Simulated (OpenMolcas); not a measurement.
# Multiconfigurational calculation for Br⁶⁺

System: Br⁶⁺.
Method: state-averaged SS-CASPT2, IPEA shift 0, imaginary shift 0.1 hartree, closed shells 3d correlated, active space 1 electron in the shells 4s 4p, basis ANO-RCC-VTZP, DKH2 scalar Hamiltonian, spin-orbit coupling by RASSI with atomic mean-field integrals (OpenMolcas).

## Input
```
&GATEWAY
Coord
1

Br 0.0 0.0 0.0
Basis=ANO-RCC-VTZP
Group=XYZ
NoMove
AngMom=0.0 0.0 0.0
AMFI
&SEWARD
&RASSCF
FileOrb=start.orb
Symmetry=1
Spin=2
nActEl=1 0 0
Inactive=8 6
Ras2=1 3
CIRoot=1 1 1
SDav=1
CIMx=300
Iter=120 100
PrWF=0.3
OrbListing=Nothing
MaxOrb=0
Atom
>>> COPY $Project.JobIph JOB001
&RASSCF
FileOrb=start.orb
Symmetry=2
Spin=2
nActEl=1 0 0
Inactive=8 6
Ras2=1 3
CIRoot=3 3 1
SDav=3
CIMx=300
Iter=120 100
PrWF=0.3
OrbListing=Nothing
MaxOrb=0
Atom
>>> COPY $Project.JobIph JOB002
&RASSI
NrOfJobIphs=2 1 3
1
1 2 3
IphNames
JOB001
JOB002
EJob
SpinOrbit
DIPRint=1.0
SOCoupling=1000.0
Subsets=2
MEES
Property=10
'ANGMOM' 1 'ANGMOM' 2 'ANGMOM' 3 'MLTPL  1' 1 'MLTPL  1' 2 'MLTPL  1' 3
'AMFI' 1 'AMFI' 2 'AMFI' 3 'MLTPL  2' 6
SOProperty=3
'ANGMOM' 1 'ANGMOM' 2 'ANGMOM' 3
>>> COPY JOB001 $Project.JobIph
&CASPT2
Multistate=1 1
Frozen=3 6
IPEA=0.0
Imaginary=0.1
MaxIter=60
WThr=0.0 0.3 0.05
PrWF=0.5
NoMix
>>> COPY JOB002 $Project.JobIph
&CASPT2
Multistate=3 1 2 3
Frozen=3 6
IPEA=0.0
Imaginary=0.1
MaxIter=60
WThr=0.0 0.3 0.05
PrWF=0.5
NoMix
```

The file start.orb holds starting orbitals from an earlier step. A driver script formed the levels outside the program, from RASSI's spin-orbit matrix and the CASPT2 energies (for multi-state variants, the effective Hamiltonian), averaged over the components of each term or state. The log and the time are those of the CASPT2 step.

## Output (extracts)
```
--- CASPT2 ---
Orbital specifications:
      -----------------------

      Symmetry species                           1   2
                                                ag  au
      Frozen orbitals                            3   6
      Inactive orbitals                          5   0
      Active orbitals                            1   3
      Secondary orbitals                        12  13
      Deleted orbitals                           0   0
      Number of basis functions                 21  22
Type of calculation                        SS-CASPT2
      Fock operator                              state-specific
      IPEA shift                                 0.00
      Real shift                                 0.00
      Imaginary shift                            0.10
      The input orbitals will be transformed to quasi-canonical
Reference energy:       -2594.9125856086
      E2 (Non-variational):      -0.0270735753
      Shift correction:          -0.0000035115
      E2 (Variational):          -0.0270770869
      Total energy:           -2594.9396626954
      Residual norm:              0.0000002351
      Reference weight:           0.99698
      Contributions to the CASPT2 correlation energy
      Active & Virtual Only:         -0.0000000000
      One Inactive Excited:          -0.0061590373
      Two Inactive Excited:          -0.0209145380
::    CASPT2 Root  1     Total energy:  -2594.93966270
--- CASPT2 ---
Orbital specifications:
      -----------------------

      Symmetry species                           1   2
                                                ag  au
      Frozen orbitals                            3   6
      Inactive orbitals                          5   0
      Active orbitals                            1   3
      Secondary orbitals                        12  13
      Deleted orbitals                           0   0
      Number of basis functions                 21  22
Type of calculation                        MS-CASPT2
      Fock operator                              state-specific
      IPEA shift                                 0.00
      Real shift                                 0.00
      Imaginary shift                            0.10
      The input orbitals will be transformed to quasi-canonical
Reference energy:       -2594.3126329718
      E2 (Non-variational):      -0.0253738166
      Shift correction:          -0.0000037223
      E2 (Variational):          -0.0253775389
      Total energy:           -2594.3380105107
      Residual norm:              0.0000009416
      Reference weight:           0.99711
      Contributions to the CASPT2 correlation energy
      Active & Virtual Only:          0.0000000000
      One Inactive Excited:          -0.0049111422
      Two Inactive Excited:          -0.0204626744
Reference energy:       -2594.3126329718
      E2 (Non-variational):      -0.0253738166
      Shift correction:          -0.0000037223
      E2 (Variational):          -0.0253775389
      Total energy:           -2594.3380105107
      Residual norm:              0.0000009416
      Reference weight:           0.99711
      Contributions to the CASPT2 correlation energy
      Active & Virtual Only:          0.0000000000
      One Inactive Excited:          -0.0049111422
      Two Inactive Excited:          -0.0204626744
::    CASPT2 Root  1     Total energy:  -2594.33801051
::    CASPT2 Root  2     Total energy:  -2594.33801051
::    CASPT2 Root  3     Total energy:  -2594.33801051
::    MS-CASPT2 Root  1     Total energy:  -2594.33801051
::    MS-CASPT2 Root  2     Total energy:  -2594.33801051
::    MS-CASPT2 Root  3     Total energy:  -2594.33801051
```

## Spin-orbit levels, grouped by J and assigned

```
Configuration   Level  E (cm⁻¹)  LS purity (%)  Landé g
           4s   ²S₁/₂         0            100    2.002
           4p  ²P°₁/₂   127,600            100    0.666
           4p  ²P°₃/₂   134,300            100    1.334
```

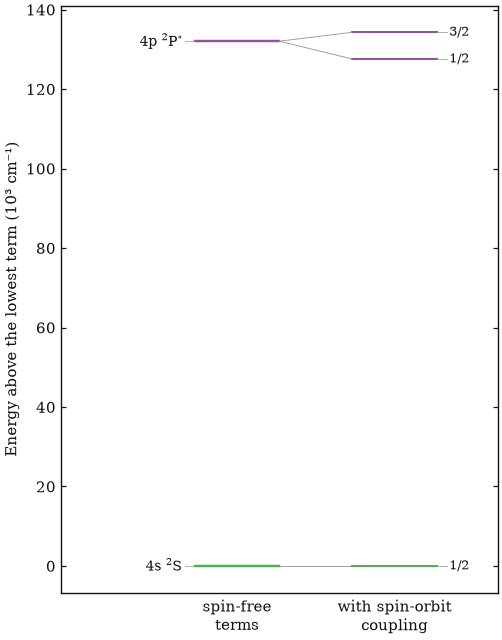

*Terms of Br VII (Br⁶⁺) without and with spin-orbit coupling; numbers at the right are J.*

4s ²S (at 0) gives the one level J = 1/2; 4p ²P° (at 132,000 cm⁻¹) splits over 6,730 cm⁻¹ into J = 1/2, 3/2 from the bottom up (normal). The ground level lies 0 below the lowest term.

## Key numbers

```tsv
quantity	value
outcome	converged
lowest level	4s ²S₁/₂
first excited level	4p ²P°₁/₂, 127,563 cm⁻¹
energy of the lowest spin-free term	−2594.93966 hartree
energy of the lowest spin-orbit level	−2594.93966 hartree
CASPT2 correlation energy	−0.0271 hartree
largest spread among components of a term	0.0 cm⁻¹
lowest reference weight	0.997
hardware	1 CPU thread, shared host
wall time	0.68 s
```

## Remarks

The run is of multi-state type; this report uses its single-state energies.
